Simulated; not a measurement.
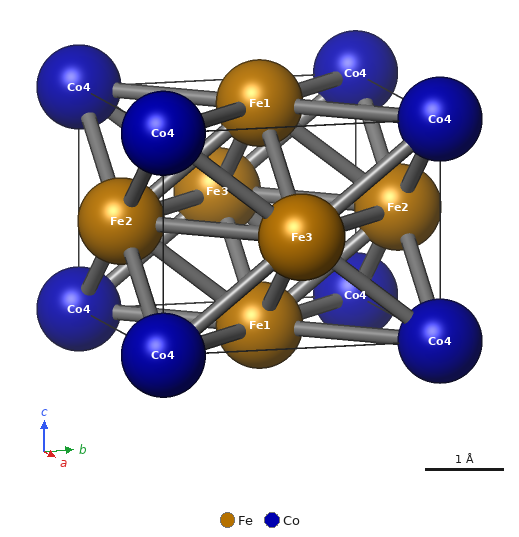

Figure 1. The structure (ball-and-stick view of the cell of the calculation, seen slightly off an axis; atoms are numbered from 1 in the order of the input). Near neighbours in the crystal (not all of them lie inside the picture): Fe has 4 Co at 2.36 to 2.63 Å and 8 Fe at 2.36 to 2.63 Å; Co has 12 Fe at 2.36 to 2.63 Å.

## Run report: Fe₃Co, single-point calculation

System: Fe₃Co (P4/mmm, 4 atoms in the cell).
Method: DFT LDA, scalar-relativistic, plane waves, PAW, PAW set soft_1, spin-polarised.

The structure derives from a Materials Project entry. Figures and captions count atoms from 1; the log counts them from 0 in places.

### Input file
```yaml
crystal:
  lattice:
    - [3.7172, 0.0, 0.0]
    - [0.0, 3.7172, 0.0]
    - [0.0, 0.0, 2.8938]
  atoms:
    - { symbol: Fe, position: [0.5, 0.5, 0.0], spin: 2.34 }
    - { symbol: Fe, position: [0.5, 0.0, 0.5], spin: 2.66 }
    - { symbol: Fe, position: [0.0, 0.5, 0.5], spin: 2.66 }
    - { symbol: Co, position: [0.0, 0.0, 0.0], spin: 1.9 }
basis:
  ecutwfc: 520.0
kpoints:
  mp_grid: { grid: [10, 10, 14] }
hamiltonian:
  xc: lda
  pseudopotentials: { kind: paw, paw: { folder: soft_1 } }
scf:
  occupations: { method: gaussian, width: 0.15 }
output:
  forces: true
  stress: true
  eigenvalues: true
  populations: true
  write_density: true
  write_potential: true
  elf: true
  volumetric_format: npy
magnetization:
  spin_polarized: true
```

Run as:
```bash
dft run input.yaml --threads 4 --pin off --max-ram 8192MiB --backend cpu --events-out ev --progress --plain --runs-dir out
```

### The program's output
```
Warning: [file] the record states the generating functional pbe (its physics header spells it `PBE`), which answers neither for hamiltonian.xc's functional nor for the lda family's — results may be inconsistent (PPs are generated against a specific XC)
Warning: [file] the record states the generating functional pbe (its physics header spells it `PBE`), which answers neither for hamiltonian.xc's functional nor for the lda family's — results may be inconsistent (PPs are generated against a specific XC)
Engine: dft, x86_64-unknown-linux-gnu
Pseudopotentials: kind: paw
Pseudopotential: Fe, paw, valence charge 16, recommended cutoff 420 eV (normal), [file]
Pseudopotential: Co, paw, valence charge 17, recommended cutoff 420 eV (normal), [file]
Functional definition: SPW92
  exchange = slater_x
  correlation = pw_c
Crystal: 4 atoms, lattice volume = 39.985 Å³
Basis set: ecut = 520 eV, 1091 PW (Γ)
Bands: 45, of which v1, the nominal top of the filled ones, is band 33 counted from 1 (32 counted from 0)
Symmetry: 16 space group operations
Space group: P4/mmm (ITA 123), of the structure as read, at distance tolerance 3.4e-5 Å
Magnetic group: BNS 123.339 (UNI 999), of the structure as read, at distance tolerance 3.4e-5 Å
k-points: 168 of 1400
Non-local potential: Fe, projectors of the file, l = 0: 3, l = 1: 2, l = 2: 3, l = 3: 1
Non-local potential: Co, projectors of the file, l = 0: 3, l = 1: 2, l = 2: 3, l = 3: 1
PAW form: soft (Blöchl's): semilocal exchange-correlation on the pseudo side does not see the compensation charge
PAW frozen core: Fe, regenerated for the run's functional, and the local potential with it (the file was generated under x = pbe(κ = 0.804, μ = 0.2195149727645171), c = pbe(β = 0.06672455060314922))
PAW frozen core: Co, regenerated for the run's functional, and the local potential with it (the file was generated under x = pbe(κ = 0.804, μ = 0.2195149727645171), c = pbe(β = 0.06672455060314922))
PAW one-centre angular grid: Fe, 590 points (default); XC on 64 Gauss nodes
PAW one-centre angular grid: Co, 590 points (default); XC on 64 Gauss nodes
Initial density: superposition of atomic densities (chi_scale 0.1, normalization cell)
Starting moments: Σ|m| = 9.56 μB on 4 of 4 sites
Initial wavefunctions: pseudopotential atomic-orbital guess
Functional: x = slater, c = lda
SCF iter   1: F=—  HF=-18322.136053 eV  |F-HF|=—  |Δ(HF+E_count)|=         —  Δρ=1.36e-1 (↑1.36e-1 ↓5.86e-2)  dr2=7.26e0  dr2_m=1.49e0  M=6.838 μB ∫|m|=6.886 μB  β_m=0.30  ethr=3.10e-3  ⟨swp⟩=5.2  Hψ=48050  notcnv=0  defer=139
Mixer restart at iter 1: flushing history
preconditioner: auto → Kerker (q_TF=auto, 2.958 Å⁻¹)  [metal: Δε(μ)=0.002 eV  Ē_g=8.741 eV  σ=0.150 eV  W_gap=0.01  n_scr=18 (ndim 8)  ℏωp=33.7 eV  f_vac=0.000  D(μ)=5.96/eV (n_scr^D=88)]
spin=Collinear: Kerker preconditioning applied to the charge; magnetization (m = ρ↑ − ρ↓) channel mixes plain (no charge-response kernel on spin).
SCF iter   2: F=—  HF=-18319.144730 eV  |F-HF|=—  |Δ(HF+E_count)|=    2.99e0  Δρ=3.57e-2 (↑2.48e-2 ↓3.57e-2)  dr2=6.96e-1  dr2_m=1.29e-1  M=7.904 μB ∫|m|=7.986 μB  β_m=0.33  ethr=3.10e-3  ⟨swp⟩=2.9  Hψ=27689  notcnv=0  defer=1282
SCF iter   3: F=—  HF=-18320.324684 eV  |F-HF|=—  |Δ(HF+E_count)|=    1.18e0  Δρ=2.00e-2 (↑1.85e-2 ↓2.00e-2)  dr2=5.53e-2  dr2_m=1.01e-1  M=8.141 μB ∫|m|=8.257 μB  β_m=0.61  ethr=1.07e-3  ⟨swp⟩=2.0  Hψ=18368  notcnv=0  defer=1283
SCF iter   4: F=—  HF=-18321.982644 eV  |F-HF|=—  |Δ(HF+E_count)|=    1.66e0  Δρ=2.09e-2 (↑2.09e-2 ↓1.21e-2)  dr2=1.81e-1  dr2_m=3.04e-2  M=8.105 μB ∫|m|=8.264 μB  β_m=0.80  ethr=8.50e-5  ⟨swp⟩=2.5  Hψ=27556  notcnv=0  defer=1276
SCF iter   5: F=—  HF=-18322.355589 eV  |F-HF|=—  |Δ(HF+E_count)|=   3.73e-1  Δρ=1.87e-2 (↑1.87e-2 ↓5.99e-3)  dr2=1.44e-1  dr2_m=2.54e-2  M=8.116 μB ∫|m|=8.295 μB  β_m=0.67  ethr=8.50e-5  ⟨swp⟩=2.2  Hψ=30140  notcnv=0  defer=1276
SCF iter   6: F=—  HF=-18322.370663 eV  |F-HF|=—  |Δ(HF+E_count)|=   1.51e-2  Δρ=2.39e-3 (↑2.39e-3 ↓1.48e-3)  dr2=3.34e-3  dr2_m=5.09e-4  M=7.947 μB ∫|m|=8.129 μB  β_m=0.84  ethr=8.50e-5  ⟨swp⟩=2.1  Hψ=26322  notcnv=0  defer=1288
SCF iter   7: F=—  HF=-18322.375412 eV  |F-HF|=—  |Δ(HF+E_count)|=   4.75e-3  Δρ=8.66e-4 (↑6.09e-4 ↓8.66e-4)  dr2=6.02e-4  dr2_m=4.52e-5  M=7.917 μB ∫|m|=8.102 μB  β_m=0.85  ethr=5.13e-6  ⟨swp⟩=2.3  Hψ=25556  notcnv=0  defer=1287
SCF iter   8: F=—  HF=-18322.375610 eV  |F-HF|=—  |Δ(HF+E_count)|=   1.98e-4  Δρ=1.06e-3 (↑1.06e-3 ↓6.85e-4)  dr2=8.39e-4  dr2_m=2.69e-5  M=7.916 μB ∫|m|=8.101 μB  β_m=0.63  ethr=9.26e-7  ⟨swp⟩=2.0  Hψ=25313  notcnv=0  defer=1285
SCF iter   9: F=—  HF=-18322.375535 eV  |F-HF|=—  |Δ(HF+E_count)|=   7.48e-5  Δρ=1.94e-4 (↑1.61e-4 ↓1.94e-4)  dr2=1.64e-5  dr2_m=6.88e-6  M=7.911 μB ∫|m|=8.096 μB  β_m=0.79  ethr=9.26e-7  ⟨swp⟩=2.1  Hψ=21607  notcnv=0  defer=1286
SCF iter  10: F=—  HF=-18322.375557 eV  |F-HF|=—  |Δ(HF+E_count)|=   2.22e-5  Δρ=2.32e-4 (↑2.32e-4 ↓1.85e-4)  dr2=2.30e-5  dr2_m=8.33e-6  M=7.907 μB ∫|m|=8.092 μB  β_m=0.79  ethr=2.52e-8  ⟨swp⟩=2.3  Hψ=26318  notcnv=0  defer=1286
SCF iter  11: F=—  HF=-18322.375557 eV  |F-HF|=—  |Δ(HF+E_count)|=   2.92e-8  Δρ=1.62e-4 (↑8.77e-5 ↓1.62e-4)  dr2=1.77e-5  dr2_m=9.14e-7  M=7.908 μB ∫|m|=8.094 μB  β_m=0.81  ethr=2.52e-8  ⟨swp⟩=2.0  Hψ=22521  notcnv=0  defer=1286
SCF iter  12: F=—  HF=-18322.375553 eV  |F-HF|=—  |Δ(HF+E_count)|=   4.05e-6  Δρ=1.03e-4 (↑1.03e-4 ↓7.67e-5)  dr2=6.16e-6  dr2_m=4.90e-7  M=7.907 μB ∫|m|=8.092 μB  β_m=0.84  ethr=2.52e-8  ⟨swp⟩=2.0  Hψ=25257  notcnv=0  defer=1286
SCF iter  13: F=—  HF=-18322.375556 eV  |F-HF|=—  |Δ(HF+E_count)|=   2.66e-6  Δρ=4.36e-5 (↑4.36e-5 ↓4.16e-5)  dr2=1.36e-6  dr2_m=1.47e-7  M=7.908 μB ∫|m|=8.093 μB  β_m=0.92  ethr=9.47e-9  ⟨swp⟩=2.0  Hψ=18424  notcnv=0  defer=1286
SCF iter  14: F=—  HF=-18322.375556 eV  |F-HF|=—  |Δ(HF+E_count)|=   2.28e-7  Δρ=1.46e-5 (↑1.12e-5 ↓1.46e-5)  dr2=1.87e-7  dr2_m=2.71e-9  M=7.908 μB ∫|m|=8.093 μB  β_m=0.69  ethr=2.09e-9  ⟨swp⟩=2.0  Hψ=19611  notcnv=0  defer=1286
SCF iter  15: F=—  HF=-18322.375556 eV  |F-HF|=—  |Δ(HF+E_count)|=   2.30e-8  Δρ=2.26e-6 (↑1.07e-6 ↓2.26e-6)  dr2=3.37e-9  dr2_m=2.11e-10  M=7.908 μB ∫|m|=8.093 μB  β_m=0.85  ethr=2.88e-10  ⟨swp⟩=2.0  Hψ=18926  notcnv=0  defer=1286
SCF iter  16: F=-18322.375556 eV  HF=-18322.375556 eV  |F-HF|=2.44e-9  |Δ(HF+E_count)|=  2.55e-10  Δρ=1.93e-6 (↑1.01e-6 ↓1.93e-6)  dr2=2.70e-9  dr2_m=2.26e-10  M=7.908 μB ∫|m|=8.093 μB  ethr=5.18e-12  ⟨swp⟩=9.7  Hψ=92700  notcnv=0
SCF 1 converged in 16 iterations: F = -18322.375556 eV  dr2 = 2.70e-9
  greatest PAW one-centre occupation: 1.002 electrons in one spin orbital (limit 2), on the Co atom at site 3 (counted from 0), in its partial waves of l = 1
```

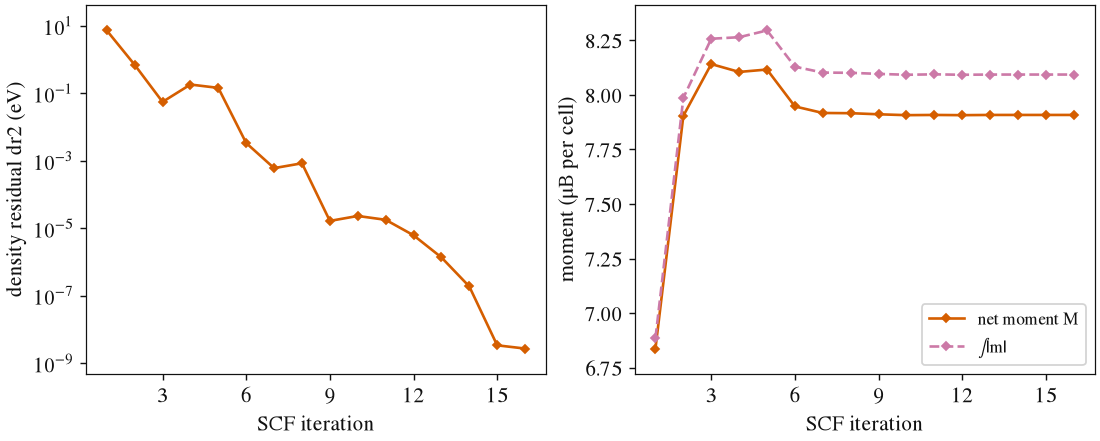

Figure 2. Convergence of the self-consistent field: density residual dr2 and magnetic moment against the SCF iteration. The residual comes down, with one marked jump up, by a factor of about 3, at step 4. The net moment goes from 6.8 to 7.9 μB per cell.

```
SCF converged after 16 iterations
Magnetization: 7.9079 μB (36.4540 up, 28.5460 down)
Absolute magnetization: 8.0949 μB (∫|ρ↑−ρ↓|, with the PAW one-centre terms)
Spin contamination: 0.0706 ħ² per cell (⟨S²⟩ above its minimum at these occupations)
Per-site moments (μB) at R_I (Å): [(1.9165995326589897, 0.9716028861604481), (2.2002363009746935, 0.9716028861604481), (2.2002363009746917, 0.9716028861604481), (1.5825615804049697, 0.9716028861604481)]
Free energy (F): -18322.375556 eV
Harris-Foulkes:  -18322.375556 eV  (|F-HF|=2.44e-9)
Internal energy: -18322.319800 eV  (E = F + TS)
E sigma→0 (E₀):  -18322.347678 eV
Entropy (-TS):   -0.055756 eV (-13.939 meV/atom)
Fermi energy:    21.055695 eV
--- Per-component energies (eV) ---
  E_band       = -728.089208
  E_kinetic    = 1298.211492
  E_local      = -8423.727417  (includes V_loc(G=0)·N_el)
  E_nonlocal   = 1321.284273
  E_hartree    = 3580.005245
  E_xc         = -427.391274
  E_vxc        = -551.966282  (∫ρ·V_xc dr)
  E_paw        = -5472.780271  (= ΣΔE_a)
  E_vpaw       = -1531.899829  (= ΣTr[D̂ρ^β])
  E_aug_tail   = -0.002304  (compensation charges beyond the density's cutoff)
  E_ewald      = -10199.542404
  E_core_change = 1.622860  (= ΣΔE_core)
  E_smearing   = -0.055756  (= −TS)
  E_closure    = -0.000000  (closes the sum)
  Σ components = -18322.375556   (vs F -18322.375556, Δ=0.00e0)
--- Forces (eV/Å), atoms counted from 1 ---
  atom   1  Fe     0.00000000    -0.00000000    -0.00000000
  atom   2  Fe     0.00000000    -0.00000000    -0.00000000
  atom   3  Fe     0.00000000    -0.00000000     0.00000000
  atom   4  Co     0.00000000     0.00000000     0.00000000
  max |Σ_I F_I| component: 1.60e-28 eV/Å
--- Stress (GPa, compression-positive) ---
       16.452697      -0.000000      -0.000000
       -0.000000      16.452697      -0.000000
       -0.000000      -0.000000       5.894097
  P = ⅓ Tr σ = 12.9332 GPa (129.332 kbar)
--- Band table (eV; the first three rows and the last of 336) ---
  k-point 0 ↑: bands = ["-74.3979", "-66.5091", "-66.4582", "-66.1424", "-38.1374", "-38.0503", "-38.0503", "-33.0863", "-33.0863", "-33.0019", "-32.8906", "-32.8906", "-32.8874", "-32.5192", "-32.4626", "-32.4626", "11.4519", "15.0600", "15.1550", "15.1927", "15.4193", "16.4409", "16.4409", "18.0841", "18.0841", "18.6622", "19.4063", "19.8712", "20.3087", "20.3568", "20.4036", "20.4334", "21.0369", "21.0607", "21.0607", "21.6673", "21.6673", "21.7904", "21.7904", "28.9022", "29.8561", "30.0093", "32.7840", "32.7840", "36.3834"]
  k-point 1 ↑: bands = ["-74.3977", "-66.5080", "-66.4580", "-66.1431", "-38.1389", "-38.0498", "-38.0498", "-33.0815", "-33.0815", "-33.0011", "-32.8901", "-32.8900", "-32.8900", "-32.5259", "-32.4680", "-32.4680", "11.5548", "15.1267", "15.2022", "15.2636", "15.4648", "16.4484", "16.4484", "18.0971", "18.0971", "18.6896", "19.3553", "19.8660", "20.3020", "20.3524", "20.3986", "20.4345", "20.6552", "20.6552", "21.0060", "21.1805", "21.1805", "22.6793", "22.6793", "28.3085", "29.8654", "30.0173", "32.9771", "32.9771", "36.9645"]
  k-point 2 ↑: bands = ["-74.3973", "-66.5048", "-66.4574", "-66.1452", "-38.1430", "-38.0484", "-38.0484", "-33.0680", "-33.0680", "-32.9988", "-32.8975", "-32.8881", "-32.8881", "-32.5448", "-32.4837", "-32.4837", "11.8591", "15.2965", "15.3568", "15.4682", "15.5996", "16.4736", "16.4736", "18.1376", "18.1376", "18.7708", "19.2027", "19.8493", "19.8893", "19.8893", "20.2799", "20.3423", "20.3821", "20.4375", "20.8952", "20.8952", "20.9148", "23.7403", "23.7403", "26.9384", "29.8984", "30.0456", "33.5342", "33.5342", "37.1319"]
  k-point 167 ↓: bands = ["-72.5108", "-63.9601", "-63.9529", "-63.9529", "-36.3191", "-36.2531", "-36.2531", "-30.9374", "-30.7500", "-30.7500", "-30.5338", "-30.4224", "-30.3673", "-30.2450", "-30.2450", "-30.2164", "16.2721", "16.3674", "16.3674", "16.3886", "18.6219", "18.7957", "18.7957", "18.9574", "20.9447", "21.1373", "21.2851", "21.2851", "21.3556", "21.4600", "21.5788", "21.5788", "22.2952", "22.5056", "22.6595", "22.6595", "23.1597", "23.3975", "23.3975", "23.6762", "29.9367", "30.2397", "30.2397", "30.4165", "40.8604"]
--- Löwdin populations: 4 sites ---
  site symbol       q [e]    m [muB]
     0     Fe     15.8411     1.9718
     1     Fe     15.7938     2.2644
     2     Fe     15.7938     2.2644
     3     Co     16.7220     1.5736
  spilling = 0.013064 (of n_electrons = 65.000000)
```

### File populations.tsv
```
# site	symbol	l	j	q_up	q_dn
# orbitals = lowdin
# n_electrons = 65.000000
# spilling = 0.013064
0	Fe	0_3S	-	0.989904	0.990107
0	Fe	0_4S	-	0.450198	0.469561
0	Fe	1_3P	-	2.997350	2.996311
0	Fe	2_3D	-	4.469037	2.478677
1	Fe	0_3S	-	0.990093	0.990539
1	Fe	0_4S	-	0.449496	0.473075
1	Fe	1_3P	-	2.997541	2.996921
1	Fe	2_3D	-	4.591980	2.304173
2	Fe	0_3S	-	0.990093	0.990539
2	Fe	0_4S	-	0.449496	0.473075
2	Fe	1_3P	-	2.997541	2.996921
2	Fe	2_3D	-	4.591980	2.304173
3	Co	0_3S	-	0.998462	0.998537
3	Co	0_4S	-	0.437262	0.468382
3	Co	1_3P	-	2.997981	2.997171
3	Co	2_3D	-	4.714101	3.110150
```

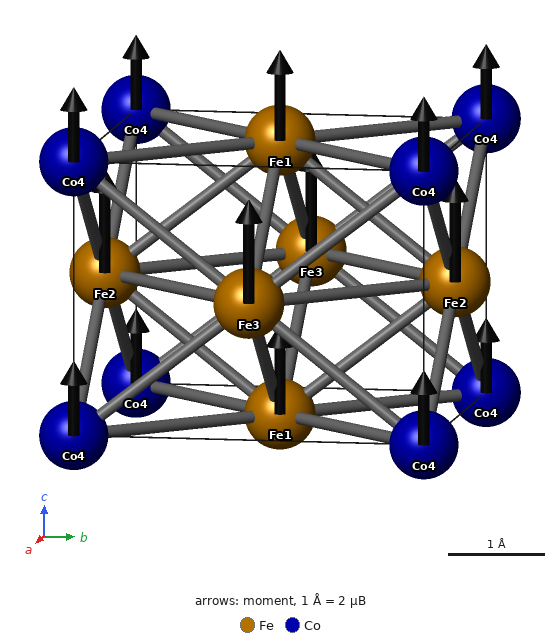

Figure 3. Magnetic moments of the sites as black arrows (ball-and-stick view of the cell of the calculation, seen slightly off an axis; atoms are numbered from 1 in the order of the input); small moments hardly show. The run is collinear, so the axis drawn is arbitrary. Site moments: Fe2, Fe3 (2.20 μB); Fe1 (1.92 μB); Co4 (1.58 μB). They are counted near the atoms and needn't add up to the moment of the cell.

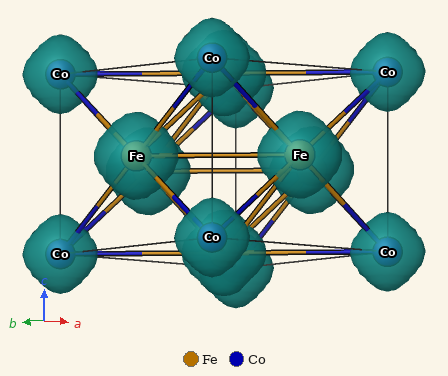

Figure 4. Isosurface of the spin density (up minus down) at +0.5 e/Å³ (teal), seen at an oblique angle. Sticks mark near contacts. The outline is the cell set on symmetry axes. The cell of the calculation (4 atoms) carries 7.9 μB net. Core electrons are frozen (PAW), so the fields are smoothed inside the atomic spheres.

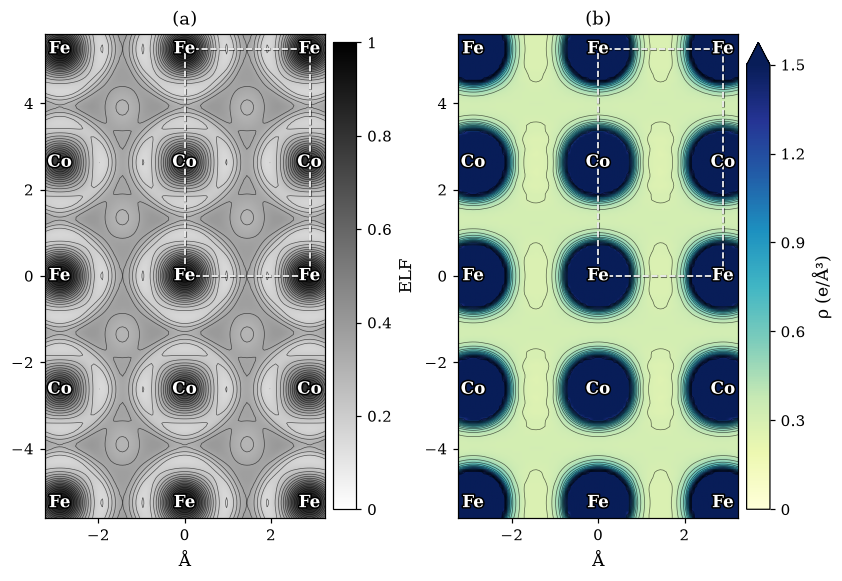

Figure 5. (a) electron localisation function; (b) valence electron density on the (110) plane of the conventional cell. Fe–Co (2.63 Å): ρ is about 0.32 e/Å³ halfway; the ELF is about 0.30 at the midpoint; no shared electron pair. Away from the nuclei the density in this plane falls to 0.26 e/Å³ at its lowest. The strong features right at Fe and Co lie inside the PAW spheres (semicore, d or f shells) and say nothing about bonding.

### Summary

```tsv
quantity	value
outcome	converged
space group (tolerance 0.01 Å)	P4/mmm (123)
electrons treated	65
free energy	−18322.3756 eV
Fermi energy	21.056 eV
gap on the k-point mesh	none (metallic)
net moment of the cell	7.91 μB
integrated absolute moment	8.09 μB
pressure	12.93 GPa
largest force (length of the vector)	under 0.001 eV/Å
hardware	4 threads of Intel Xeon @ 2.50GHz (Skylake/Cascade Lake), 32 GiB of memory available, shared host
wall time	27 s (CPU time 97 s)
peak memory	0.96 GiB
```

### Remarks

The electronic state found may not be the lowest one. The program warns: the PAW datasets were made with another functional.
